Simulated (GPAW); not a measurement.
# Dielectric function and optical constants of C

Aim: the dielectric function of C, and the optical constants that follow from it. The cell comes from an older database entry, whose edges can differ from later determinations, mostly by under a per cent.

Program: GPAW 26.7.0. Level of theory: DFT, PBE, plane-wave PAW (GPAW data sets), scalar-relativistic, RPA, optical limit. Results are calculated unless marked as measured.

The database entry behind the starting cell differs from later determinations by our own check (an axis about 1.2 % long against later determinations), so it need not match the best structure at ambient conditions.

**1. Starting point**

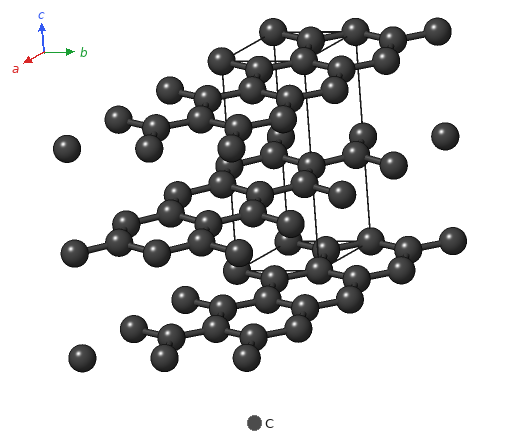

The starting structure, seen slightly off an axis (carbon dark grey). 4×2×1 cells are drawn. Bonds to atoms that aren't drawn are left out. Some periodic images of atoms are drawn too.

As a file:

```cif
data_structure
_symmetry_space_group_name_H-M 'P6_3mc'
_symmetry_Int_Tables_number 186
_cell_length_a 2.4700
_cell_length_b 2.4700
_cell_length_c 6.7900
_cell_angle_alpha 90.000
_cell_angle_beta 90.000
_cell_angle_gamma 120.000
_cell_volume 35.88
loop_
_atom_site_label
_atom_site_type_symbol
_atom_site_symmetry_multiplicity
_atom_site_Wyckoff_symbol
_atom_site_fract_x
_atom_site_fract_y
_atom_site_fract_z
_atom_site_occupancy
C1 C 2 b 0.66667 0.33333 0.50500 1
C2 C 2 a 0.00000 0.00000 0.50000 1
```

**2. Ground state**

First the ground state: is it a metal or has it a gap?

This step: DFT, PBE, plane-wave PAW (GPAW data sets), scalar-relativistic, ground state (GPAW 26.7.0).

File gs.py:

```python
from ase import Atoms
from ase.dft.bandgap import bandgap
from gpaw import GPAW, PW, FermiDirac

atoms = Atoms(['C', 'C', 'C', 'C'],
              cell=[[2.469999999972, 0.000000000000, 0.000000000000],
                    [-1.234999999986, 2.139082747324, 0.000000000000],
                    [0.000000000000, 0.000000000000, 6.790000000000]],
              scaled_positions=[[0.666666666667, 0.333333333333, 0.505000000000],
                                [0.333333333333, 0.666666666667, 0.005000000000],
                                [0.000000000000, 0.000000000000, 0.500000000000],
                                [0.000000000000, 0.000000000000, 0.000000000000]],
              pbc=[True, True, True])
atoms.calc = GPAW(mode=PW(450), xc='PBE', kpts={'size': (12, 12, 4), 'gamma': True},
                  occupations=FermiDirac(0.05), maxiter=150, txt='gs.txt')
print('energy (eV)', atoms.get_potential_energy())
print('Fermi level (eV)', atoms.calc.get_fermi_level())
print('valence electrons', atoms.calc.get_number_of_electrons())
print('gap (eV)', bandgap(atoms.calc, output=None)[0])
print('direct gap (eV)', bandgap(atoms.calc, direct=True, output=None)[0])
atoms.calc.write('gs.gpw')
```

Command:

```bash
$ OMP_NUM_THREADS=1 python gs.py
```

Numbers of over 12 decimals in the logs are rounded to 6 here.

Log:

```text
__  _  _
 | _ |_)|_||  |
 |__||  | ||/\| - 26.7.0

Versions:
  Python: 3.12.14
  ASE:    3.29.0
  Numpy:  2.5.5
  Scipy:  1.18.1
  Libxc:  7.0.0

Input parameters:
  mode=PW(ecut=450.000000),
  kpts=MonkhorstPack(size=(12, 12, 4), gamma=True),
  maxiter=150,
  occupations=Occupations(name='fermi-dirac', width=0.05, fixmagmom=False),
  xc=XC(name='PBE')

Diagonalizing LCAO Hamiltonian
Converting LCAO to pw mode

       C   C

       CC

Atoms  # Å, Bohr magnetons
|   | symbol |         x |        y |        z |    initial magnetic moments |
| 0 |      C |  1.235000 | 0.713028 | 3.428950 | ( 0.0000,  0.0000,  0.0000) |
| 1 |      C | -0.000000 | 1.426055 | 0.033950 | ( 0.0000,  0.0000,  0.0000) |
| 2 |      C |  0.000000 | 0.000000 | 3.395000 | ( 0.0000,  0.0000,  0.0000) |
| 3 |      C |  0.000000 | 0.000000 | 0.000000 | ( 0.0000,  0.0000,  0.0000) |

Unit cell  # Å
| periodic |         x |        y |        z |  lengths |     angles |
|      yes |  2.470000 | 0.000000 | 0.000000 | 2.470000 |  90.000000 |
|      yes | -1.235000 | 2.139083 | 0.000000 | 2.470000 |  90.000000 |
|      yes |  0.000000 | 0.000000 | 6.790000 | 6.790000 | 120.000000 |

Number of symmetries: 6
Symmetry operations  # r_c * U_cc + t_c -> r_c
|   | kind |            matrix            |
| 0 |  σ   |  1, 1, 0,  0,-1, 0,  0, 0, 1 |
| 1 |  E   |  1, 0, 0,  0, 1, 0,  0, 0, 1 |
| 2 |  C3  |  0, 1, 0, -1,-1, 0,  0, 0, 1 |
| 3 |  σ   |  0,-1, 0, -1, 0, 0,  0, 0, 1 |
| 4 |  σ   | -1, 0, 0,  1, 1, 0,  0, 0, 1 |
| 5 |  C3  | -1,-1, 0,  1, 0, 0,  0, 0, 1 |

BZ-sampling:
  Number of BZ points: 576
  Number of IBZ points: 69

  Monkhorst-Pack size: [12, 12, 4]
  Monkhorst-Pack shift: [0.041667, 0.041667, 0.125]

K-points  # in reciprocal-cell coordinates
|     |                                coordinates |     weight |
|   0 | ( -0.00000000,  -0.00000000,   0.00000000) | 0.00173611 |
|   1 | ( -0.00000000,  -0.00000000,   0.25000000) | 0.00347222 |
|   2 | ( -0.00000000,  -0.00000000,   0.50000000) | 0.00173611 |
|   3 | (  0.08333333,  -0.00000000,  -0.25000000) | 0.01041667 |
|   4 | (  0.08333333,  -0.00000000,   0.00000000) | 0.01041667 |
|   5 | (  0.08333333,  -0.00000000,   0.25000000) | 0.01041667 |
|   6 | (  0.08333333,  -0.00000000,   0.50000000) | 0.01041667 |
|   7 | (  0.16666667,  -0.08333333,   0.00000000) | 0.01041667 |
|   8 | (  0.16666667,  -0.08333333,   0.25000000) | 0.02083333 |
|   9 | (  0.16666667,  -0.08333333,   0.50000000) | 0.01041667 |
| ... |                                            |            |
|  68 | (  0.50000000,   0.50000000,   0.50000000) | 0.00520833 |

Plane wave coefficients: 798
Cutoff: 450.000000 eV

Spin-components: 1 (collinear spins)
Bands:           14
Projectors:      20
Spin-degeneracy: 2
Datatype:        complex128

Parallelization:
  kpt:    1
  domain: 1
  band:   1

Density:
  Valence electrons: 16.0
  Components: 1
  Grid points: [14 14 35]
  Charge: 0.0  # |e|

Potential:
  Grid points: [14 14 35]

species:
  C:
    name:    Carbon
    id:
    Z:       6.0
    valence: 4
    core:    2
    charge:  0.0  # [|e|]
    compensation charges:
      type: gauss
      rc: 0.20  # [Å]
      lmax: 2
    cutoffs:
      filter: 1.14  # [Å]
      core: 1.14  # [Å]
    projectors
    | kind |    occ | energy [eV] | rcut [Å] |
    |   2s |  2.000 |     -13.751 |    0.635 |
    |   2p |  2.000 |      -5.284 |    0.635 |
    |    s |        |      13.461 |    0.635 |
    |    p |        |      21.927 |    0.635 |
    |    d |        |       0.000 |    0.635 |

    Using partial waves for C as LCAO basis

Reference energy: -4110.512462  # eV

eigensolver:
  PPCG
  Converge bands: occupied
  niter=2

density mixing:
  MSR1-Mixer
  Pratt-step length: 0.05
  Maximum mixing coefficient: 0.75
  Old densities: 10
  SVD Regularization: 0.005
  Good broyden scale: 1.0
  Trust region scale: 1.0
  Backstep threshold: 4.0
  History deletion threshold: 6.0
  Fourier metric: weight=20.0, sigma=0.015

occupation numbers:
  Fermi-Dirac:
    width: 0.0500  # eV

poisson solver:
  ecut: 3600.000000  # eV

xc functional:
  name: PBE with 2 nearest neighbor stencil

convergence criteria:
- Maximum [total energy] change in last 3 cyles: 0.0005 eV / valence electron
- Maximum integral of absolute [dens]ity change: 0.0001 electrons / valence electron
- Maximum integral of absolute [eigenst]ate change: 4e-08 eV^2 / valence electron
maximum number of iterations: 150

SCF iterations
|iter     |      energy | eigst |  dens |
|iter:   1||  -38.584704 | +0.57 |       |
|iter:   2||  -38.336302 | -1.62 | -0.76 |
|iter:   3||  -36.694296 | -0.95 | -0.79 |
|iter:   4||  -36.708342 | -2.57 | -1.60 |
|iter:   5||  -36.712617 | -3.99 | -2.00 |
|iter:   6||  -36.712644c| -5.49 | -3.16 |
|iter:   7||  -36.712646c| -6.32 | -3.48 |
|iter:   8||  -36.712648c| -7.09 | -3.76 |
|iter:   9||  -36.712647c| -7.81c| -4.18c|

Converged in 9 steps
SCF loop duration: 13.677 s (1.520 s/step)
Energy contributions relative to reference atoms: (reference = -4110.512462)

Energy contributions:
  Kinetic:          33.016910
  Coulomb:         -34.138918
  Zero:              0.021240
  External:          0.000000
  Xc:              -35.610681
  Entropy:          -0.002396
  Spinorbit:         0.000000
  ----------------------------
  Free energy:     -36.713845
  Extrapolated:    -36.712647

dipole moment: (-4.887656, -8.465657, -26.139503)  # |e|*Ang

Fermi level: 6.011
Eigenvalues  # (at kpt = [-0.000, -0.000, 0.000])
| band index |      eig [eV] | occ [0-2] |
|          0 |       -13.583 |     2.000 |
|          1 |       -13.308 |     2.000 |
|          2 |        -2.408 |     2.000 |
|          3 |        -0.553 |     2.000 |
|          4 |         2.999 |     2.000 |
|          5 |         2.999 |     2.000 |
|          6 |         3.019 |     2.000 |
|          7 |         3.019 |     2.000 |
|          8 |        10.206 |     0.000 |
|          9 |        14.306 |     0.000 |
|         10 |        14.306 |     0.000 |
|         11 |        14.348 |     0.000 |
|         12 |        14.348 |     0.000 |
|         13 |        16.334 |     0.000 |

No gap
No difference between direct/indirect transitions

--- standard output ---
energy (eV) -36.712647
Fermi level (eV) 6.011347
valence electrons 16.0
gap (eV) 0.0
direct gap (eV) 0.0
```

It took 16 s on 1 thread of Arm Neoverse V1, shared host; peak memory 0.14 GiB.

Read-outs, printed or worked out from the files:

```
energy       : -36.71 eV
Fermi energy : 6.011 eV
electrons    : 16
```

There are states at the Fermi level within the smearing, so the occupations stay smeared and the carriers get a Drude term.

**3. Bands for the response**

The response needs many more empty bands than the density does.

This step: DFT, PBE, plane-wave PAW (GPAW data sets), scalar-relativistic, bands at fixed density (GPAW 26.7.0).

File nscf.py:

```python
from ase.dft.bandgap import bandgap
from gpaw import GPAW, FermiDirac

calc = GPAW('gs.gpw').fixed_density(kpts={'size': (18, 18, 6), 'gamma': True}, nbands=34, convergence={'bands': 28},
                                    occupations=FermiDirac(0.05), txt='nscf.txt')
print('gap (eV)', bandgap(calc, output=None)[0])
print('direct gap (eV)', bandgap(calc, direct=True, output=None)[0])
print('top band over the Fermi level (eV)', min(calc.get_eigenvalues(kpt=k)[27] for k in range(len(calc.get_ibz_k_points()))) - calc.get_fermi_level())
calc.write('full.gpw', mode='all')
```

Command:

```bash
$ OMP_NUM_THREADS=1 python nscf.py
```

Log:

```text
Diagonalizing LCAO Hamiltonian
Converting LCAO to pw mode
convergence criteria:
- Maximum integral of absolute [eigenst]ate change: 4e-08 eV^2 / valence electron
maximum number of iterations: 150

SCF iterations
|iter     |      energy | eigst |  dens |
|iter:   1||             | +2.88 |       |
|iter:   2||             | +1.35 |       |
|iter:   3||             | -0.36 |       |
|iter:   4||             | -1.81 |       |
|iter:   5||             | -3.23 |       |
|iter:   6||             | -4.24 |       |
|iter:   7||             | -5.20 |       |
|iter:   8||             | -5.99 |       |
|iter:   9||             | -6.97 |       |
|iter:  10||             | -7.57c|       |
SCF steps: 10
  __  _  _
 | _ |_)|_||  |
 |__||  | ||/\| - 26.7.0

Versions:
  Python: 3.12.14
  ASE:    3.29.0
  Numpy:  2.5.5
  Scipy:  1.18.1
  Libxc:  7.0.0

Input parameters:
  mode=PW(ecut=450.000000),
  convergence={'bands': 28},
  gpts=array([14, 14, 35]),
  kpts=MonkhorstPack(size=(18, 18, 6), gamma=True),
  maxiter=150,
  nbands=34,
  occupations=Occupations(name='fermi-dirac', width=0.05, fixmagmom=False),
  parallel={},
  xc=XC(name='PBE')

--- standard output ---
gap (eV) 0.0
direct gap (eV) 0.0
top band over the Fermi level (eV) 27.787922
```

It took 98 s on 1 thread; peak memory 0.26 GiB.

**4. Dielectric function, RPA**

Transitions between filled and empty bands, summed over the zone, give the optical response, so mesh, band count and broadening shape it.

The induced potential is part of this response.

This step: DFT, PBE, plane-wave PAW (GPAW data sets), scalar-relativistic, RPA, optical limit (GPAW 26.7.0).

File df.py:

```python
from gpaw.response.df import DielectricFunction

df = DielectricFunction('full.gpw', frequencies={'type': 'nonlinear', 'domega0': 0.03, 'omega2': 8},
                        ecut=50,
                        eta=0.1,
                        nbands=28,
                        rate=0.1,
                        txt='df.txt')
for direction in ['x', 'z']:
    df.get_dielectric_function(xc='RPA', direction=direction, filename=f'df_{direction}.csv')
```

Command:

```bash
$ OMP_NUM_THREADS=1 python df.py
```

Log:

```text
Using integrator: PointIntegrator
NonLinearFrequencyDescriptor(from 0.000 to 51.823 eV, 470 points)
Nonperiodic BCs:  [False False False]
Using integrator: PointIntegrator
NonLinearFrequencyDescriptor(from 0.000 to 51.823 eV, 470 points)
Nonperiodic BCs:  [False False False]
Using integrator: PointIntegrator

Calculating chi0 body with:
    Ground state adapter containing:
    Number of spins: 1
    Number of kpoints: 1944
    Number of irreducible kpoints: 202
    Number of completely occupied states: 6
    Number of partially occupied states: 10

    Linear response parametrization:
    q_c: [0.0, 0.0, 0.0]
    Number of frequency points: 470
    Planewave cutoff: 50.0
    Number of bands: 28
    Number of planewaves: 37
    Broadening (eta): 0.1

Integrating chi0 body.

Symmetries of q_c:
    Direct symmetries (Uq -> q): 6
    Indirect symmetries (TUq -> q): 6
In total 12 allowed symmetries.

202 groups of equivalent kpoints. 89.609053% reduction.

Integral kind: spectral function

Calculating chi0 optical extensions with:
    Ground state adapter containing:
    Number of spins: 1
    Number of kpoints: 1944
    Number of irreducible kpoints: 202
    Number of completely occupied states: 6
    Number of partially occupied states: 10

    Linear response parametrization:
    Number of frequency points: 470
    Planewave cutoff: 50.0
    Number of bands: 28
    Number of planewaves: 37
    Broadening (eta): 0.1
Integrating chi0 head and wings.

Symmetries of q_c:
    Direct symmetries (Uq -> q): 6
    Indirect symmetries (TUq -> q): 6
In total 12 allowed symmetries.

202 groups of equivalent kpoints. 89.609053% reduction.

Integral kind: spectral function wings

Calculating drude chi0 with:
    Number of frequency points:470
    Plasma frequency decay rate: 0.1 eV

    Ground state adapter containing:
    Number of spins: 1
    Number of kpoints: 1944
    Number of irreducible kpoints: 202
    Number of completely occupied states: 6
    Number of partially occupied states: 10

Symmetries of q_c:
    Direct symmetries (Uq -> q): 6
    Indirect symmetries (TUq -> q): 6
In total 12 allowed symmetries.

202 groups of equivalent kpoints. 89.609053% reduction.

Integral kind: intraband
Plasma frequency:
[[0.61+0.j 0.  -0.j 0.  +0.j]
 [0.  -0.j 0.61+0.j 0.  -0.j]
 [0.  -0.j 0.  -0.j 0.69+0.j]]
```

Wall time 19 s (1 thread); peak memory 0.2 GiB.

The Im ε has structure finer than the step of the table below, so its rows give means over 1 eV, whole bins alone (the curve runs from 0.305 to 19.9 eV). Peaks (eV: height): E ∥ x 1.2: 21.1, 2.4: 11.4, 3.7: 14.2, 4.2: 15.1, 13.7: 9.86, 15.7: 6.08; E ∥ z 1.7: 0.984, 11.3: 6.21, 11.6: 5.08, 12.6: 4.81, 14.3: 2.13, 16.1: 4.39.

Sum at mesh points, not converged in k. Im ε against photon energy; means over each step:

```csv
photon energy (eV),E ∥ x,E ∥ z
1,17.1,0.282
2,8.27,0.532
3,8.36,0.496
4,11.8,0.651
5,4.02,0.278
6,1.66,0.115
7,0.738,0.0764
8,0.429,0.0658
9,0.252,0.0940
10,0.256,0.265
11,0.900,3.31
12,3.53,3.90
13,5.97,2.86
14,8.25,1.55
15,3.93,1.24
16,3.99,3.49
17,2.02,1.26
18,2.54,0.548
19,1.04,0.336
```

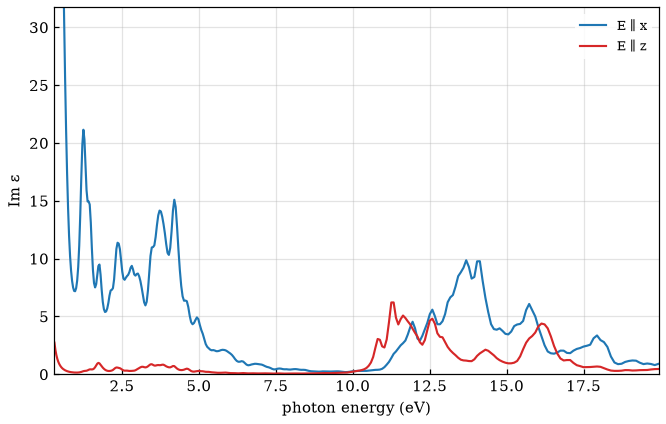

Im ε, plotted against photon energy. Below 1 eV the curve runs off the scale.

Values under 1 per cm are given as 1; sum at mesh points, not converged in k. Absorption coefficient against photon energy:

```csv
photon energy (eV),E ∥ x (1/cm),E ∥ z (1/cm)
2,2.2e5,21587
4,9.3e5,86336
6,7.9e5,21403
8,1.4e5,15250
10,75843,57631
12,1.1e6,1.4e6
14,3.1e6,7.7e5
16,3.4e6,1.9e6
18,2.9e6,1.0e6
```

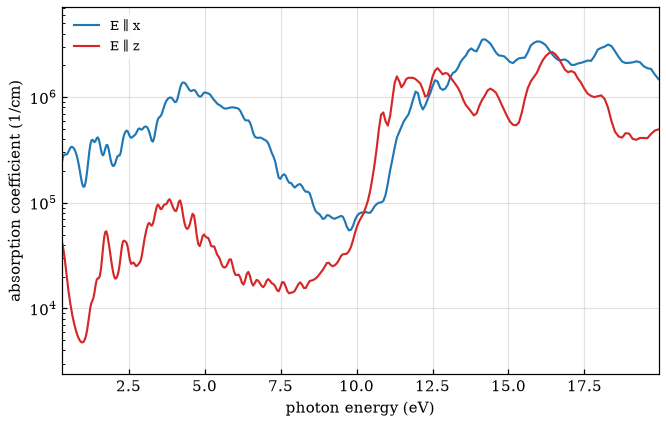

Absorption coefficient, plotted against photon energy.

The reflectivity at normal incidence has structure finer than the step of the table below, so its rows give means over 1 eV, whole bins alone (the curve runs from 0.305 to 19.9 eV). Peaks (eV: height): E ∥ x 1.3: 52.1, 2.4: 38.9, 4.4: 60.6, 5.2: 58.7, 14.4: 50.2, 16.2: 57.6, 18.5: 64.2; E ∥ z 11.3: 27.7, 12.7: 28.6, 14.4: 13.0, 16.6: 44.1, 17.2: 37.8.

Sum at mesh points, not converged in k. Table of reflectivity at normal incidence by photon energy; means over each step:

```csv
photon energy (eV),E ∥ x (%),E ∥ z (%)
1,53.3,4.51
2,34.1,5.65
3,33.1,5.85
4,47.9,4.51
5,53.9,3.52
6,37.9,4.17
7,10.9,5.06
8,1.53,6.19
9,3.98,7.94
10,8.20,11.8
11,15.1,21.2
12,21.3,20.6
13,26.9,23.4
14,42.3,9.04
15,33.5,7.04
16,46.7,23.5
17,34.0,37.0
18,40.5,18.5
19,46.4,3.62
```

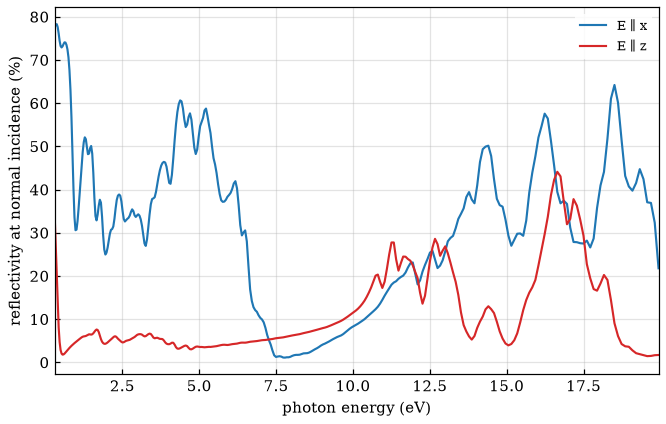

Reflectivity at normal incidence against photon energy.

The loss function −Im 1/ε at q → 0 has structure finer than the step of the table below, so its rows give means over 1 eV, whole bins alone (the curve runs from 0.305 to 19.9 eV). Peaks (eV: height): E ∥ x 6.7: 1.25, 17.1: 0.467; E ∥ z 0.4: 0.726, 13.5: 0.730, 18.4: 2.50.

Sum at mesh points, not converged in k. The loss function −Im 1/ε at q → 0 by energy loss; means over each step:

```csv
energy loss (eV),E ∥ x,E ∥ z
1,0.0583,0.0701
2,0.0956,0.0812
3,0.0918,0.0711
4,0.0753,0.129
5,0.152,0.0629
6,0.463,0.0222
7,0.993,0.0123
8,0.235,0.00865
9,0.0547,0.00920
10,0.0245,0.0139
11,0.0298,0.0808
12,0.0821,0.215
13,0.0962,0.404
14,0.112,0.451
15,0.238,0.375
16,0.179,0.219
17,0.398,0.661
18,0.280,1.79
19,0.472,0.887
```

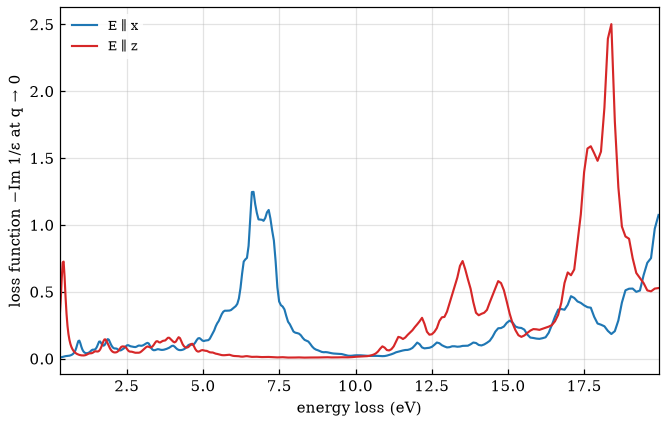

Loss function −Im 1/ε at q → 0 against energy loss.

The Im ε, E ∥ x has structure finer than the step of the table below, so its rows give means over 1 eV, whole bins alone (the curve runs from 0.305 to 19.9 eV). Peaks (eV: height): without local fields 1.2: 21.2, 2.4: 11.5, 3.7: 14.4, 4.2: 15.3, 13.7: 9.77, 15.7: 6.01; with local fields 1.2: 21.1, 2.4: 11.4, 3.7: 14.2, 4.2: 15.1, 13.7: 9.86, 15.7: 6.08.

Sum at mesh points, not converged in k. Im ε, E ∥ x against photon energy; means over each step:

```csv
photon energy (eV),without local fields,with local fields
1,17.1,17.1
2,8.31,8.27
3,8.46,8.36
4,12.0,11.8
5,4.06,4.02
6,1.69,1.66
7,0.758,0.738
8,0.447,0.429
9,0.269,0.252
10,0.286,0.256
11,1.15,0.900
12,4.12,3.53
13,6.22,5.97
14,8.13,8.25
15,3.73,3.93
16,3.86,3.99
17,1.98,2.02
18,2.48,2.54
19,1.02,1.04
```

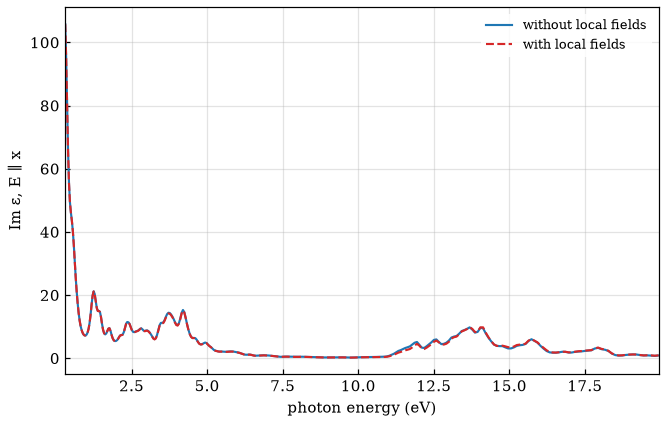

Im ε, E ∥ x, plotted against photon energy.

From ε follow the optical constants at some laser and lamp lines:

```csv
wavelength (nm),n x,k x,R (%) x,1/α x,n z,k z,R (%) z,1/α z
1550,1.60,3.400,64.9,36 nm,1.45,0.071,3.5,1.7 µm
1064,3.95,2.002,44.6,42 nm,1.63,0.060,5.7,1.4 µm
633,2.33,1.158,25.1,44 nm,1.51,0.127,4.3,398 nm
532,3.15,1.749,37.9,24 nm,1.59,0.184,5.7,230 nm
450,2.73,1.644,34.3,22 nm,1.59,0.090,5.3,396 nm
248,1.05,2.179,53.1,9.1 nm,1.45,0.097,3.6,203 nm
193,0.60,0.926,29.8,17 nm,1.54,0.034,4.6,457 nm
```

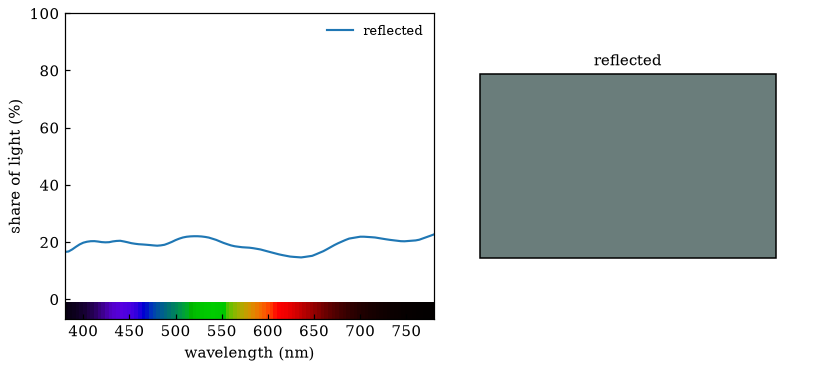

Light reflected across the visible range, with the colour that it makes of daylight (sRGB).

A polished face would reflect 19 % of daylight and look faintly blue-green (CIE x = 0.294, y = 0.333 under D65).

**5. What came out**

In words: At this level (PBE, RPA) C is a metal. The mesh is too coarse to trust the carriers' weight, the reflectivity or the colour to better than tens of per cent. A polished face would reflect 19 % of daylight and look faintly blue-green (CIE x = 0.294, y = 0.333 under D65). The carriers' damping of 0.1 eV is typed, not computed; it shapes the response at the lowest energies. GPAW's carrier term has the form −ωp²/(ω + i·rate)², which damps like twice the rate and fails at low energy, so the curves leave the lowest energies out. The sum runs over mesh points 0.16 Å⁻¹ apart with no interpolation, so peaks are partly noise of the mesh, and the Drude plasma energy, a sum over the Fermi surface, isn't converged.

[Machine, clock and banner lines and Python warnings are left out of the logs.]

[Logs are printed without paths, hosts, clocks, repeated set-up lines and the standing remarks that a program may print on its own settings, such as how far it seeks lower states.]

[Hosts, paths, dates, database ids (printed as entryN), source tags and the programs' standing remarks are cut or masked in the printed files.]
